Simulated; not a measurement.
**Al_i (8-fold void) in Al2O3 (R-3c), charge +1**

Aim: the structure, spin and electronic states of Al_i (8-fold void) in Al2O3 (R-3c) with charge +1. The model is a cell of 80 host atoms with 1 Al put in.

Main program and level: unnamed code; plane-wave PAW DFT, PBEsol; relaxation and single points of a defect supercell at fixed charge in a uniform background.

## (1) The starting structure

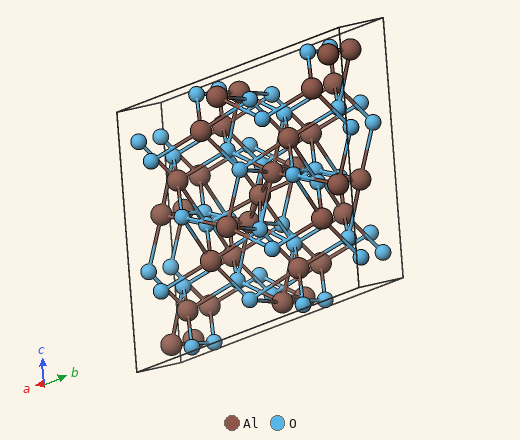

Start, viewed slightly off an axis; aluminium brown, oxygen blue. Bonds to atoms that aren't drawn are left out.

The cell holds 81 atoms: 33 Al and 48 O. Its edges and angles: a = 10.278 Å, b = 10.278 Å, c = 10.278 Å, α = 55.3°, β = 55.3°, γ = 55.3°. It derives from Al2O3 (space group R-3c). Nearest the centre at fractional (0.495, 0.496, 0.009): Al81 at 0.00 Å, Al63 at 1.93 Å, Al12 at 1.93 Å, O47 at 1.93 Å, O10 at 1.93 Å, O59 at 1.98 Å, O28 at 1.98 Å, O75 at 2.04 Å. The cell carries charge +1.

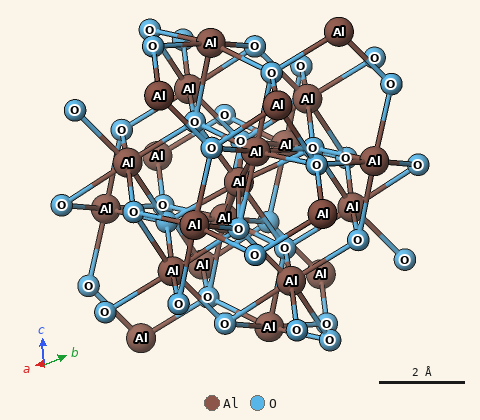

The atoms within 5 Å of the centre.

Coordinates:

```xyz
81
Lattice="4.7733 2.7559 8.6752 -4.7733 2.7559 8.6752 0.0000 -5.5117 8.6752" Properties=species:S:1:pos:R:3 pbc="T T T"
Al    0.0000    0.0000    8.4317
Al    0.0000    0.0000   11.0876
Al    0.0000    0.0000    1.9253
Al    0.0000    0.0000    4.5811
O     0.9268   -1.3779    5.4220
O     1.6567    0.1137    7.5908
O    -1.6567   -0.1137    5.4220
O     0.7299    1.4916    5.4220
O    -0.7299   -1.4916    7.5908
O    -0.9268    1.3779    7.5908
Al    0.0000   -2.7559   12.7694
Al    0.0000   -2.7559   15.4252
Al    0.0000   -2.7559    6.2629
Al    0.0000   -2.7559    8.9188
O     0.9268   -4.1338    9.7597
O     1.6567   -2.6422   11.9285
O    -1.6567   -2.8696    9.7597
O     0.7299   -1.2642    9.7597
O    -0.7299   -4.2475   11.9285
O    -0.9268   -1.3779   11.9285
Al   -2.3867    1.3779   12.7694
Al   -2.3867    1.3779   15.4252
Al   -2.3867    1.3779    6.2629
Al   -2.3867    1.3779    8.9188
O    -1.4598    0.0000    9.7597
O    -0.7299    1.4916   11.9285
O    -4.0434    1.2642    9.7597
O    -1.6567    2.8696    9.7597
O    -3.1166   -0.1137   11.9285
O    -3.3135    2.7559   11.9285
Al   -2.3867   -1.3779   17.1070
Al   -2.3867   -1.3779   19.7628
Al   -2.3867   -1.3779   10.6005
Al   -2.3867   -1.3779   13.2564
O    -1.4598   -2.7559   14.0973
O    -0.7299   -1.2642   16.2661
O    -4.0434   -1.4916   14.0973
O    -1.6567    0.1137   14.0973
O    -3.1166   -2.8696   16.2661
O    -3.3135    0.0000   16.2661
Al    2.3867    1.3779   12.7694
Al    2.3867    1.3779   15.4252
Al    2.3867    1.3779    6.2629
Al    2.3867    1.3779    8.9188
O     3.3135    0.0000    9.7597
O     4.0434    1.4916   11.9285
O     0.7299    1.2642    9.7597
O     3.1166    2.8696    9.7597
O     1.6567   -0.1137   11.9285
O     1.4598    2.7559   11.9285
Al    2.3867   -1.3779   17.1070
Al    2.3867   -1.3779   19.7628
Al    2.3867   -1.3779   10.6005
Al    2.3867   -1.3779   13.2564
O     3.3135   -2.7559   14.0973
O     4.0434   -1.2642   16.2661
O     0.7299   -1.4916   14.0973
O     3.1166    0.1137   14.0973
O     1.6567   -2.8696   16.2661
O     1.4598    0.0000   16.2661
Al    0.0000    2.7559   17.1070
Al    0.0000    2.7559   19.7628
Al    0.0000    2.7559   10.6005
Al    0.0000    2.7559   13.2564
O     0.9268    1.3779   14.0973
O     1.6567    2.8696   16.2661
O    -1.6567    2.6422   14.0973
O     0.7299    4.2475   14.0973
O    -0.7299    1.2642   16.2661
O    -0.9268    4.1338   16.2661
Al    0.0000    0.0000   21.4446
Al    0.0000    0.0000   24.1004
Al    0.0000    0.0000   14.9382
Al    0.0000    0.0000   17.5940
O     0.9268   -1.3779   18.4349
O     1.6567    0.1137   20.6037
O    -1.6567   -0.1137   18.4349
O     0.7299    1.4916   18.4349
O    -0.7299   -1.4916   20.6037
O    -0.9268    1.3779   20.6037
Al   -0.0052    2.6795    8.6753
```

Screening for the image-charge correction: ε∞ = (3.29, 3.29, 3.26), ε0 = (9.66, 9.66, 11.75), from a response run on this crystal (DFPT, PBEsol) at that run's own cell.

The cell's shortest repeat is 9.5 Å.

## (2) Geometry, PBEsol

Each atom starts 0.05 Å or so off its site in a random direction. Forces are taken at one point at (¼, ¼, ¼). The cell holds 1 electron fewer than the neutral one, with a uniform background that keeps it neutral on the whole.

Contents of qp1.relax/input.yaml:

```yaml
crystal:
  lattice:
    - [2.38665266, 1.37793456, 4.33762254]
    - [-2.38665266, 1.37793456, 4.33762254]
    - [0.0, -2.75586912, 4.33762254]
  atoms:
    - { symbol: Al, position: [0.6479532, 0.6479532, 0.6479532] }
    - { symbol: Al, position: [0.8520468, 0.8520468, 0.8520468] }
    - { symbol: Al, position: [0.1479532, 0.1479532, 0.1479532] }
    - { symbol: Al, position: [0.3520468, 0.3520468, 0.3520468] }
    - { symbol: O, position: [0.44416831, 0.05583169, 0.75] }
    - { symbol: O, position: [0.94416831, 0.25, 0.55583169] }
    - { symbol: O, position: [0.05583169, 0.75, 0.44416831] }
    - { symbol: O, position: [0.75, 0.44416831, 0.05583169] }
    - { symbol: O, position: [0.25, 0.55583169, 0.94416831] }
    - { symbol: O, position: [0.55583169, 0.94416831, 0.25] }
  supercell: [2, 2, 2]
  defects:
    - { interstitial: { symbol: Al, position: [0.494839, 0.495925, 0.009237] } }
total_charge: 1
basis:
  ecutwfc: 420
  xc_grid: 2
hamiltonian:
  xc: pbesol
  pseudopotentials: { kind: paw, paw: { folder: soft_1 }, xc_functional: pbe }
kpoints:
  mp_grid: { grid: [1, 1, 1], shift: [0.25, 0.25, 0.25] }
scf:
  occupations: { method: fixed }
  max_iter: 100
output:
  forces: true
  charged_corrections: { epsilon: [3.29, 3.29, 3.26], static_epsilon: [9.66, 9.66, 11.75] }
relax:
  f_tol: 0.02
  max_steps: 80
  random_displacement: { amplitude: 0.05, seed: 5294 }
checkpoint:
  write: "../qp1.relax.run"
  compress: false
  write_wavefunctions: true
  write_every: 100000
```

Run with:

```sh
$ dft run input.yaml --threads 4 --pin off --max-ram 7536MiB --backend cpu --events-out ev --progress --plain --runs-dir out
```

Numbers of over 12 decimals in the logs are rounded to 6 here.

Output:

```text
[... repeated set-up lines and file paths are left out, and long positions are rounded to six places ...]
Engine: dft, aarch64-unknown-linux-gnu
Pseudopotentials: kind: paw
Pseudopotential: Al, paw, valence charge 3, recommended cutoff 420 eV (normal), soft_1/Al.paw
Pseudopotential: O, paw, valence charge 6, recommended cutoff 420 eV (normal), soft_1/O.paw
Functional definition: PBEsol
  exchange = pbesol_x
  correlation = pbesol_c
Crystal: 81 atoms, lattice volume = 684.717 Å³
Basis set: ecut = 420 eV, 13355 PW (Γ), exchange–correlation on 144×144×144 points (8 copies of the dense FFT grid, shifted against one another)
Bands: 274, of which v1, the nominal top of the filled ones, is band 193 counted from 1 (192 counted from 0)
Symmetry: 1 space group operations
k-points: 1
Non-local potential: Al, projectors of the file, l = 0: 2, l = 1: 2, l = 2: 1
Non-local potential: O, projectors of the file, l = 0: 2, l = 1: 2, l = 2: 1
PAW form: soft (Blöchl's): semilocal exchange-correlation on the pseudo side does not see the compensation charge
PAW frozen core: Al, regenerated for the run's functional, and the local potential with it (the file was generated under x = pbe(κ = 0.804, μ = 0.219515), c = pbe(β = 0.066725))
PAW frozen core: O, regenerated for the run's functional, and the local potential with it (the file was generated under x = pbe(κ = 0.804, μ = 0.219515), c = pbe(β = 0.066725))
PAW one-centre angular grid: Al, 110 points (default); XC on 64 Gauss nodes
PAW one-centre angular grid: O, 110 points (default); XC on 64 Gauss nodes
Initial density: superposition of atomic densities (chi_scale 0.1, normalization cell, long waves kept (reshape's long-wave potential 0.25 eV rms))
Initial wavefunctions: pseudopotential atomic-orbital guess
Functional: x = pbesol(κ = 0.804, μ = 0.123457), c = pbesol(β = 0.046)
SCF iter   1: F=—  HF=-44379.744774 eV  |F-HF|=—  |Δ(HF+E_count)|=         —  Δρ=1.23e-1  dr2=9.90e1  ethr=3.10e-3  ⟨swp⟩=5.0  Hψ=846  notcnv=0  defer=79
preconditioner: auto → Resta (q_TF=auto, 2.480 Å⁻¹)  ε∞=3.3  [insulator: Δε(μ)=1.480 eV  Ē_g=18.272 eV  n_scr=174 (ndim 8)  ℏωp=27.9 eV  f_vac=0.000  ε∞_Penn≈3.3]
SCF iter   2: F=—  HF=-44352.826354 eV  |F-HF|=—  |Δ(HF+E_count)|=    2.69e1  Δρ=4.28e-2  dr2=7.37e0  ethr=3.10e-3  ⟨swp⟩=3.0  Hψ=482  notcnv=0  defer=79
SCF iter   3: F=—  HF=-44351.281603 eV  |F-HF|=—  |Δ(HF+E_count)|=    1.54e0  Δρ=2.26e-2  dr2=2.52e0  ethr=1.91e-3  ⟨swp⟩=3.0  Hψ=203  notcnv=0  defer=79
SCF iter   4: F=—  HF=-44351.223304 eV  |F-HF|=—  |Δ(HF+E_count)|=   5.83e-2  Δρ=1.68e-2  dr2=2.77e0  ethr=6.52e-4  ⟨swp⟩=3.0  Hψ=431  notcnv=0  defer=79
SCF iter   5: F=—  HF=-44350.851049 eV  |F-HF|=—  |Δ(HF+E_count)|=   3.72e-1  Δρ=1.99e-3  dr2=3.20e-2  ethr=6.52e-4  ⟨swp⟩=3.0  Hψ=490  notcnv=0  defer=79
SCF iter   6: F=—  HF=-44350.858355 eV  |F-HF|=—  |Δ(HF+E_count)|=   7.31e-3  Δρ=1.31e-3  dr2=2.06e-2  ethr=8.30e-6  ⟨swp⟩=4.0  Hψ=398  notcnv=0  defer=79
SCF iter   7: F=—  HF=-44350.853952 eV  |F-HF|=—  |Δ(HF+E_count)|=   4.40e-3  Δρ=4.14e-4  dr2=2.11e-3  ethr=5.35e-6  ⟨swp⟩=3.0  Hψ=286  notcnv=0  defer=79
SCF iter   8: F=—  HF=-44350.854367 eV  |F-HF|=—  |Δ(HF+E_count)|=   4.15e-4  Δρ=1.97e-4  dr2=2.40e-4  ethr=5.46e-7  ⟨swp⟩=2.0  Hψ=391  notcnv=0  defer=79
SCF iter   9: F=—  HF=-44350.854354 eV  |F-HF|=—  |Δ(HF+E_count)|=   1.37e-5  Δρ=5.74e-5  dr2=3.14e-5  ethr=6.22e-8  ⟨swp⟩=2.0  Hψ=389  notcnv=0  defer=79
SCF iter  10: F=-44350.854350 eV  HF=-44350.854351 eV  |F-HF|=5.69e-7  |Δ(HF+E_count)|=   2.64e-6  Δρ=1.91e-5  dr2=2.14e-6  ethr=2.59e-9  ⟨swp⟩=5.0  Hψ=810  notcnv=0
SCF 1 converged in 10 iterations: F = -44350.854350 eV  dr2 = 2.14e-6
  greatest PAW one-centre occupation: 0.872 electrons in one spin orbital (limit 2), on the O atom at site 9 (counted from 0), in its partial waves of l = 0
relax step   1: F+E_penalty+E_count = -44350.85435031 eV  Δ(F+E_penalty+E_count) = +0.000e0 eV  max|allowed force component| = 1.435e1 eV/Å  Δτ_max = 0.0000 Å  (10 SCF iters, dr2 threshold 1.00e-5 eV, accepted)
[... the SCF cycles and remarks between the steps are left out from here to the last step ...]
relax step   2: F+E_penalty+E_count = -44355.51127087 eV  Δ(F+E_penalty+E_count) = -4.657e0 eV  max|allowed force component| = 6.472e0 eV/Å  Δτ_max = 0.1685 Å  (6 SCF iters, dr2 threshold 1.00e-4 eV, accepted)
relax step   3: F+E_penalty+E_count = -44357.97685978 eV  Δ(F+E_penalty+E_count) = -2.466e0 eV  max|allowed force component| = 1.407e0 eV/Å  Δτ_max = 0.2000 Å  (6 SCF iters, dr2 threshold 1.00e-4 eV, accepted)
relax step   4: F+E_penalty+E_count = -44358.31083255 eV  Δ(F+E_penalty+E_count) = -3.340e-1 eV  max|allowed force component| = 3.967e-1 eV/Å  Δτ_max = 0.2000 Å  (6 SCF iters, dr2 threshold 1.00e-4 eV, accepted)
relax step   5: F+E_penalty+E_count = -44358.39010256 eV  Δ(F+E_penalty+E_count) = -7.927e-2 eV  max|allowed force component| = 7.378e-2 eV/Å  Δτ_max = 0.0471 Å  (5 SCF iters, dr2 threshold 9.84e-6 eV, accepted)
relax step   6: F+E_penalty+E_count = -44358.39265474 eV  Δ(F+E_penalty+E_count) = -2.552e-3 eV  max|allowed force component| = 2.625e-2 eV/Å  Δτ_max = 0.0081 Å  (6 SCF iters, accepted)
SCF iter   1: F=—  HF=-44358.392654 eV  |F-HF|=—  |Δ(HF+E_count)|=         —  Δρ=1.93e-4  dr2=2.70e-4  ethr=6.23e-7  ⟨swp⟩=4.0  Hψ=533  notcnv=0  defer=79
SCF iter   2: F=—  HF=-44358.392582 eV  |F-HF|=—  |Δ(HF+E_count)|=   7.15e-5  Δρ=9.85e-5  dr2=6.65e-5  ethr=6.99e-8  ⟨swp⟩=3.0  Hψ=419  notcnv=0  defer=75
SCF iter   3: F=—  HF=-44358.393025 eV  |F-HF|=—  |Δ(HF+E_count)|=   4.43e-4  Δρ=3.28e-5  dr2=5.19e-6  ethr=1.72e-8  ⟨swp⟩=2.0  Hψ=379  notcnv=0  defer=75
SCF iter   4: F=—  HF=-44358.393024 eV  |F-HF|=—  |Δ(HF+E_count)|=   1.20e-6  Δρ=8.60e-6  dr2=2.90e-7  ethr=1.35e-9  ⟨swp⟩=2.0  Hψ=392  notcnv=0  defer=75
SCF iter   5: F=-44358.393024 eV  HF=-44358.393024 eV  |F-HF|=2.51e-9  |Δ(HF+E_count)|=   3.15e-8  Δρ=1.30e-6  dr2=9.19e-9  ethr=2.59e-11  ⟨swp⟩=4.0  Hψ=692  notcnv=0
SCF 7 converged in 5 iterations: F = -44358.393024 eV  dr2 = 9.19e-9
relax step   7: F+E_penalty+E_count = -44358.39302389 eV  Δ(F+E_penalty+E_count) = -3.691e-4 eV  max|allowed force component| = 3.451e-3 eV/Å  Δτ_max = 0.0029 Å  (5 SCF iters, accepted)
NSCF: frozen V_eff on 1 k-points
the band table was solved once a step of the walk had ended and its energy, with any forces and stress, was formed, with the checks that follow a solve (1416 applications of the Hamiltonian). They found nothing against the state; [...]
SCF converged after 5 iterations
Free energy (F): -44358.393024 eV
Harris-Foulkes:  -44358.393024 eV  (|F-HF|=2.51e-9)
Internal energy: -44358.393024 eV  (E = F + TS)
E sigma→0 (E₀):  -44358.393024 eV
Fermi energy:    13.866948 eV
--- Per-component energies (eV) ---
  E_band       = 531.857920
  E_kinetic    = 9137.326675
  E_local      = -15645.999904  (includes V_loc(G=0)·N_el)
  E_nonlocal   = 2839.425809
  E_hartree    = 5940.303923
  E_xc         = -4722.832388
  E_vxc        = -5450.506914  (∫ρ·V_xc dr)
  E_paw        = -22635.412698  (= ΣΔE_a)
  E_vpaw       = -2229.030719  (= ΣTr[D̂ρ^β])
  E_aug_tail   = 0.037864  (compensation charges beyond the density's cutoff)
  E_ewald      = -19273.567713
  E_core_change = 2.325409  (= ΣΔE_core)
  E_smearing   = -0.000000  (= −TS)
  E_closure    = 0.000000  (closes the sum)
  E_deformation_potential = 18.922253  (in the stress; not in F)
  Σ components = -44358.393024   (vs F -44358.393024, Δ=0.00e0)
--- Forces (eV/Å), atoms counted from 1 ---
  atom   1  Al    -0.00189204     0.00186652    -0.00292199
  atom   2  Al     0.00066097    -0.00067287     0.00111324
  [... 7 atoms left out ...]
  atom  10  O      0.00009309    -0.00192505     0.00080969
  [... 1 atom left out ...]
  atom  12  Al     0.00150190    -0.00041310     0.00345070
  [... 15 atoms left out ...]
  atom  28  O     -0.00024263    -0.00112223     0.00089905
  [... 7 atoms left out ...]
  atom  36  O     -0.00211857    -0.00093798    -0.00039081
  [... 10 atoms left out ...]
  atom  47  O      0.00296857     0.00025221     0.00015569
  [... 11 atoms left out ...]
  atom  59  O     -0.00021793     0.00143750    -0.00109207
  [... 3 atoms left out ...]
  atom  63  Al    -0.00058578     0.00059038    -0.00315027
  [... 11 atoms left out ...]
  atom  75  O     -0.00060732     0.00244725     0.00036157
  [... 5 atoms left out ...]
  atom  81  Al    -0.00088264     0.00033252     0.00053300
  max |Σ_I F_I| component: 5.66e-6 eV/Å
--- Charged-cell corrections in eV (Makov–Payne, q = +1.000 e, ε = [9.660, 9.660, 11.750]) ---
  F (periodic)     = -44358.393024  (uncorrected; the corrections below are reported, never added to it)
  E_corr1          = +0.228800  (monopole, q²α_M/2ε̄L, of the cell on which ε is isotropic)
  F Makov-Payne    = -44358.164224  (F + E_corr1; no measured alignment; for a localised charge, not one spread in a band: unchecked)
  no potential alignment in this run, which stands beside a crystal: run the host's input off dft write-host-input, and read the two finished runs by dft place-levels (neither reads a slab, a wire or a sheet, whose cell leaves a vacuum)
--- Band table (eV) ---
  k-point 0: bands = ["-11.6005", "-11.0110", "-10.6481", "-10.4801", [... 266 left out ...] "20.7248", "20.7249", "20.7696", "20.8272"]
--- Relaxed structure (7 steps of the walk, 7 accepted, 0 SCFs on fresh bases) ---
  F+E_penalty+E_count = -44358.39302389 eV   max|allowed force component| = 3.451e-3 eV/Å
  atoms:
    - { symbol: Al, position: [0.318249, 0.317354, 0.332493] }
    - { symbol: Al, position: [0.424528, 0.426585, 0.428219] }
    [... 7 atoms left out ...]
    - { symbol: O, position: [0.295072, 0.463972, 0.115931] }
    [... 1 atom left out ...]
    - { symbol: Al, position: [0.410544, 0.410299, 0.910665] }
    [... 15 atoms left out ...]
    - { symbol: O, position: [0.383955, 0.704455, 0.035631] }
    [... 7 atoms left out ...]
    - { symbol: O, position: [0.464279, 0.615556, 0.795158] }
    [... 10 atoms left out ...]
    - { symbol: O, position: [0.535522, 0.383680, 0.204850] }
    [... 11 atoms left out ...]
    - { symbol: O, position: [0.615858, 0.294763, 0.964379] }
    [... 3 atoms left out ...]
    - { symbol: Al, position: [0.589247, 0.588945, 0.089342] }
    [... 11 atoms left out ...]
    - { symbol: O, position: [0.704734, 0.535242, 0.884076] }
    [... 5 atoms left out ...]
    - { symbol: Al, position: [0.499905, 0.499602, 9.19217124534244e-6] }
```

The job ended after 58 s (4 threads of Arm Neoverse V1, shared host; peak memory 1.3 GiB).

Relaxation path:

```tsv
step	energy less that of the first step (eV)	largest force component (eV/Å)
1	0.0000	14.3503
2	-4.6569	6.4721
3	-7.1225	1.4074
4	-7.4565	0.3967
5	-7.5358	0.0738
6	-7.5383	0.0262
7	-7.5387	0.0035
```

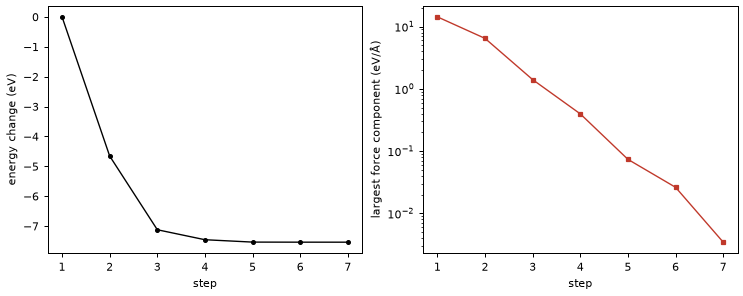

Energy and largest force along the relaxation.

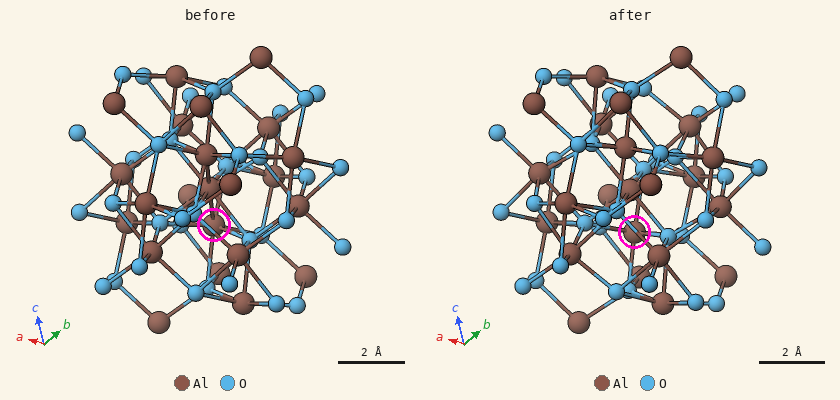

Before and after: the atoms that start within 5 Å of the centre. Al12, which moves most, is ringed if it is among them.

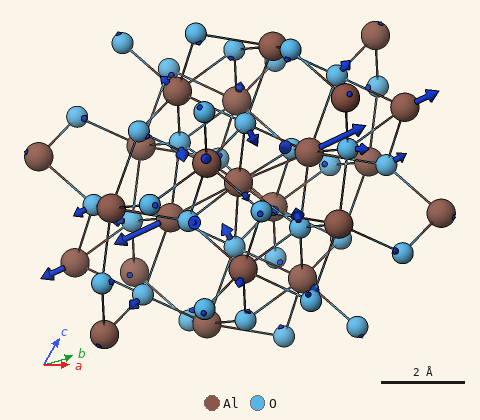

Displacements in the relaxation from the typed sites near the centre, exaggerated, the mean shift taken out; the longest in the cell stands for 0.40 Å.

The atoms that moved most (Å, from the sites as typed, ahead of the random displacement, the mean shift of all atoms taken out):

```tsv
atom	dx	dy	dz	length
Al12	0.000	-0.001	-0.400	0.400
Al63	0.000	-0.001	0.400	0.400
Al64	0.000	-0.001	0.209	0.209
Al11	0.000	-0.001	-0.209	0.209
O36	0.006	-0.142	0.004	0.142
O75	-0.119	-0.077	-0.004	0.142
O28	0.125	-0.066	-0.004	0.142
O10	0.119	0.075	0.004	0.141
```

The largest force component ends at 0.0035 eV/Å, within the tolerance of 0.02 eV/Å. The energy fell by 7.54 eV, counted from the randomly displaced start.

Neighbours of Al81 at the end:

```tsv
atom	distance (Å)
O75	1.875
O10	1.875
O47	1.875
O59	1.875
O28	1.875
O36	1.875
Al12	2.325
Al63	2.325
```

[end of part 1 of 2]

[Logs are printed without paths, hosts, clocks, repeated set-up lines and the standing remarks that a program may print on its own settings, such as how far it seeks lower states.]

[Hosts, paths, dates, database ids (printed as entryN), source tags and the programs' standing remarks are cut or masked in the printed files.]

[A defect's name tells the site on which it was built; relaxed atoms can leave that site.]

[For some hosts the program warned that the k-mesh of the response run may be too coarse for force constants and the static dielectric constant; such warnings are not shown here.]
